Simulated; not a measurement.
# Simulated emission lines of AlCu₃

AlCu₃ in the orthorhombic space group Pmmn, with a = 4.173 Å, b = 5.107 Å and c = 4.512 Å. An LDA calculation by the program (a plane-wave cutoff of 420 eV and 8 × 8 × 8 k-points); the density of states was taken on 12 × 10 × 10 k-points. Each emission line was made from the density of states around the emitting atom, broadened by 0.8 eV (Gaussian, full width), by the core hole's lifetime and by 0.05 eV more for each eV of depth, for the lifetime of the hole that is left in the band, without transition matrix elements; energies count from the Fermi level, not from the core level.

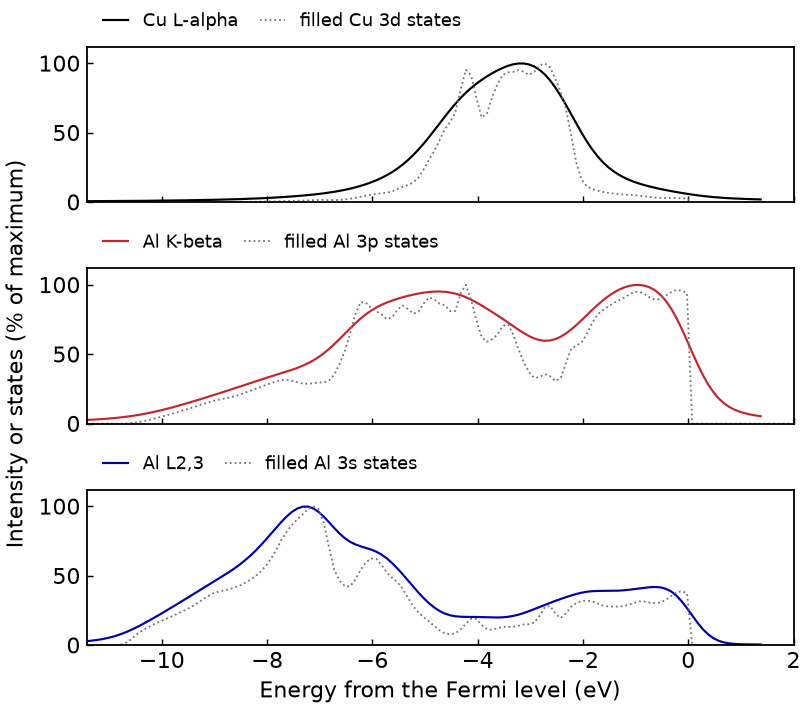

Maxima of at least 15 % of a line's height: Cu L-alpha at −3.1 eV; Al K-beta at −4.8 eV (95 %) and −0.9 eV (100 %); Al L2,3 at −7.2 eV (100 %) and −0.7 eV (42 %). Each line shows only some of the states around its own atom: Cu L-alpha the d states of Cu; Al K-beta the p states of Al; Al L2,3 the s and d states of Al (this run's projection holds Al 3s alone).

The run says nothing on whether this crystal structure is the stable one.

Cost of the run (SCF, states at listed k-points, bands and DOS, LDA, AlCu3, 8 atoms, k-mesh 8×8×8, cutoff 420 eV, dense mesh 12×10×10): 31 s of wall time on 4 threads of Intel Xeon Platinum 8488C (Sapphire Rapids), shared host.
